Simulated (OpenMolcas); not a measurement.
# Multiconfigurational calculation, with input and output: V²⁺

System: V²⁺, among 6 point charges of −2 e at 2.24 Å, octahedron (Oh), whose field is part of the energies.
Method: state-averaged SS-CASPT2, IPEA shift 0.25, imaginary shift 0.1 hartree, closed shells 3s 3p correlated, active space 3 electrons in the shell 3d, basis ANO-RCC-VDZP, DKH2 scalar Hamiltonian, spin-orbit coupling by RASSI with atomic mean-field integrals (OpenMolcas).

Input:
```
&GATEWAY
Coord
1

V 0.0 0.0 0.0
Basis=ANO-RCC-VDZP
Group=XYZ
NoMove
AngMom=0.0 0.0 0.0
AMFI
XField
3 Angstrom 0
2.240000 0.000000 0.000000 -2.000000
0.000000 2.240000 0.000000 -2.000000
0.000000 0.000000 2.240000 -2.000000
&SEWARD
&RASSCF
FileOrb=start.orb
Symmetry=1
Spin=4
nActEl=3 0 0
Inactive=3 6
Ras2=5 0
CIRoot=10 10 1
SDav=10
CIMx=300
Iter=120 100
PrWF=0.3
OrbListing=Nothing
MaxOrb=0
>>> COPY $Project.JobIph JOB001
&RASSCF
FileOrb=start.orb
Symmetry=1
Spin=2
nActEl=3 0 0
Inactive=3 6
Ras2=5 0
CIRoot=40 40 1
SDav=40
CIMx=300
Iter=120 100
PrWF=0.3
OrbListing=Nothing
MaxOrb=0
>>> COPY $Project.JobIph JOB002
&RASSI
NrOfJobIphs=2 10 40
1 2 3 4 5 6 7 8 9 10
1 2 3 4 5 6 7 8 9 10 11 12 13 14 15 16 17 18 19 20 21 22 23 24 25 26 27
28 29 30 31 32 33 34 35 36 37 38 39 40
IphNames
JOB001
JOB002
EJob
SpinOrbit
DIPRint=1.0
SOCoupling=1000.0
Subsets=2
Property=9
'ANGMOM' 1 'ANGMOM' 2 'ANGMOM' 3 'MLTPL  1' 1 'MLTPL  1' 2 'MLTPL  1' 3
'AMFI' 1 'AMFI' 2 'AMFI' 3
SOProperty=3
'ANGMOM' 1 'ANGMOM' 2 'ANGMOM' 3
>>> COPY JOB001 $Project.JobIph
&CASPT2
Multistate=10 1 2 3 4 5 6 7 8 9 10
NoMult
Frozen=2 3
IPEA=0.25
Imaginary=0.1
MaxIter=60
WThr=0.0 0.3 0.05
PrWF=0.5
NoMix
>>> COPY JOB002 $Project.JobIph
&CASPT2
Multistate=40 1 2 3 4 5 6 7 8 9 10 11 12 13 14 15 16 17 18 19 20 21 22
23 24 25 26 27 28 29 30 31 32 33 34 35 36 37 38 39 40
NoMult
Frozen=2 3
IPEA=0.25
Imaginary=0.1
MaxIter=60
WThr=0.0 0.3 0.05
PrWF=0.5
NoMix
```

The file start.orb holds starting orbitals from an earlier step. A driver script formed the levels outside the program, from RASSI's spin-orbit matrix and the CASPT2 energies (for multi-state variants, the effective Hamiltonian), averaged over the components of each term or state. The log and the time are those of the CASPT2 step.

Launched with:
```bash
OMP_NUM_THREADS=1 MOLCAS_MEM=1689 MOLCAS_PROJECT=a pymolcas a.inp > a.log  # once for each step of the input, in one work folder
```

The program's output (extracts):
```
--- CASPT2 ---
Orbital specifications:
      -----------------------

      Symmetry species                           1   2
                                                ag  au
      Frozen orbitals                            2   3
      Inactive orbitals                          1   3
      Active orbitals                            5   0
      Secondary orbitals                         7  13
      Deleted orbitals                           0   0
      Number of basis functions                 15  19
Type of calculation                        SS-CASPT2
      Fock operator                              state-specific
      IPEA shift                                 0.25
      Real shift                                 0.00
      Imaginary shift                            0.10
      The input orbitals will be transformed to quasi-canonical
Reference energy:        -953.1222962203
      E2 (Non-variational):      -0.2463035898
      Shift correction:          -0.0001743567
      E2 (Variational):          -0.2464779464
      Total energy:            -953.3687741667
      Residual norm:              0.0000007127
      Reference weight:           0.94868
      Contributions to the CASPT2 correlation energy
      Active & Virtual Only:         -0.0216395667
      One Inactive Excited:          -0.1030751450
      Two Inactive Excited:          -0.1215888781
Reference energy:        -953.0980566794
      E2 (Non-variational):      -0.2410251236
      Shift correction:          -0.0001409174
      E2 (Variational):          -0.2411660410
      Total energy:            -953.3392227204
      Residual norm:              0.0000001258
      Reference weight:           0.95204
      Contributions to the CASPT2 correlation energy
      Active & Virtual Only:         -0.0187299646
      One Inactive Excited:          -0.1021149933
      Two Inactive Excited:          -0.1201801658
::    CASPT2 Root  1     Total energy:   -953.36877417
::    CASPT2 Root  2     Total energy:   -953.33922272
::    CASPT2 Root  3     Total energy:   -953.33974306
::    CASPT2 Root  4     Total energy:   -953.33974376
::    CASPT2 Root  5     Total energy:   -953.31852983
::    CASPT2 Root  6     Total energy:   -953.31873865
::    CASPT2 Root  7     Total energy:   -953.32065348
::    CASPT2 Root  8     Total energy:   -953.28057672
::    CASPT2 Root  9     Total energy:   -953.27890277
::    CASPT2 Root 10     Total energy:   -953.27890261
--- CASPT2 ---
Orbital specifications:
      -----------------------

      Symmetry species                           1   2
                                                ag  au
      Frozen orbitals                            2   3
      Inactive orbitals                          1   3
      Active orbitals                            5   0
      Secondary orbitals                         7  13
      Deleted orbitals                           0   0
      Number of basis functions                 15  19
Type of calculation                        SS-CASPT2
      Fock operator                              state-specific
      IPEA shift                                 0.25
      Real shift                                 0.00
      Imaginary shift                            0.10
      The input orbitals will be transformed to quasi-canonical
Reference energy:        -953.0494457651
      E2 (Non-variational):      -0.2590567442
      Shift correction:          -0.0002817786
      E2 (Variational):          -0.2593385228
      Total energy:            -953.3087842879
      Residual norm:              0.0000002699
      Reference weight:           0.94045
      Contributions to the CASPT2 correlation energy
      Active & Virtual Only:         -0.0287680155
      One Inactive Excited:          -0.1063572491
      Two Inactive Excited:          -0.1239314796
Reference energy:        -953.0494457649
      E2 (Non-variational):      -0.2588171740
      Shift correction:          -0.0002807621
      E2 (Variational):          -0.2590979361
      Total energy:            -953.3085437011
      Residual norm:              0.0000004408
      Reference weight:           0.94053
      Contributions to the CASPT2 correlation energy
      Active & Virtual Only:         -0.0287643508
      One Inactive Excited:          -0.1061223042
      Two Inactive Excited:          -0.1239305191
::    CASPT2 Root  1     Total energy:   -953.30878429
::    CASPT2 Root  2     Total energy:   -953.30854370
::    CASPT2 Root  3     Total energy:   -953.30490955
::    CASPT2 Root  4     Total energy:   -953.30493322
::    CASPT2 Root  5     Total energy:   -953.30495859
::    CASPT2 Root  6     Total energy:   -953.29248114
::    CASPT2 Root  7     Total energy:   -953.29095412
::    CASPT2 Root  8     Total energy:   -953.29082475
::    CASPT2 Root  9     Total energy:   -953.29082781
::    CASPT2 Root 10     Total energy:   -953.27662454
::    CASPT2 Root 11     Total energy:   -953.27662353
::    CASPT2 Root 12     Total energy:   -953.27571900
::    CASPT2 Root 13     Total energy:   -953.27326922
::    CASPT2 Root 14     Total energy:   -953.27327155
::    CASPT2 Root 15     Total energy:   -953.27247786
::    CASPT2 Root 16     Total energy:   -953.26905897
::    CASPT2 Root 17     Total energy:   -953.26932829
::    CASPT2 Root 18     Total energy:   -953.25388471
::    CASPT2 Root 19     Total energy:   -953.25402357
::    CASPT2 Root 20     Total energy:   -953.25392232
::    CASPT2 Root 21     Total energy:   -953.23646832
::    CASPT2 Root 22     Total energy:   -953.23647452
::    CASPT2 Root 23     Total energy:   -953.23610952
::    CASPT2 Root 24     Total energy:   -953.23308937
::    CASPT2 Root 25     Total energy:   -953.23451887
::    CASPT2 Root 26     Total energy:   -953.23451402
::    CASPT2 Root 27     Total energy:   -953.21013930
::    CASPT2 Root 28     Total energy:   -953.21009276
::    CASPT2 Root 29     Total energy:   -953.21619907
::    CASPT2 Root 30     Total energy:   -953.21395958
```

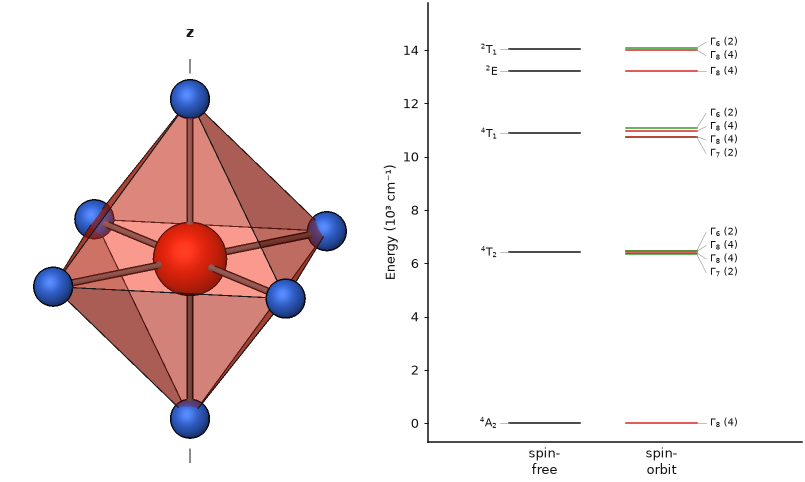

Figure 1. V²⁺ (3d³) among 6 point charges of −2 e at 2.24 Å, arranged as: octahedron (Oh), with its levels. Labels give the representation in O, Td, D4 or D3 as the site allows (double group for half-integer spin) where it could be assigned and, in brackets, the degeneracy; spin-free states, where drawn, share the zero of the spin-orbit levels. The ground level is Γ₈, 4-fold degenerate, 100 % from states of spin multiplicity 4. The next level lies at 6,350 cm⁻¹ (Γ₇). The lowest spin-free state is ⁴A₂, from the free-ion F term; of the same spin there follow at 6,410 cm⁻¹ (⁴T₂) and 10,900 cm⁻¹ (⁴T₁) above it.

Summary:

| quantity | value |
| --- | --- |
| outcome | converged; degenerate states are split by up to 466 cm⁻¹ |
| energy of the lowest spin-free term | −953.36877 hartree |
| energy of the lowest spin-orbit level | −953.36883 hartree |
| CASPT2 correlation energy | −0.2465 hartree |
| largest spread among components of a term | 466.1 cm⁻¹ |
| lowest reference weight | 0.926 |
| hardware | 1 thread of Arm Neoverse V2, 24 GiB of memory available, shared host |
| wall time | 3.2 s |

Notes:

The components of ⁴T1, which symmetry makes degenerate, are split by 466 cm⁻¹ in CASPT2, and those of 10 more by over 50 cm⁻¹. This is an artefact; the levels of such states rest on averages and are uncertain by about as much. Caveats: point charges lack covalency, field too small at true ligand charges.
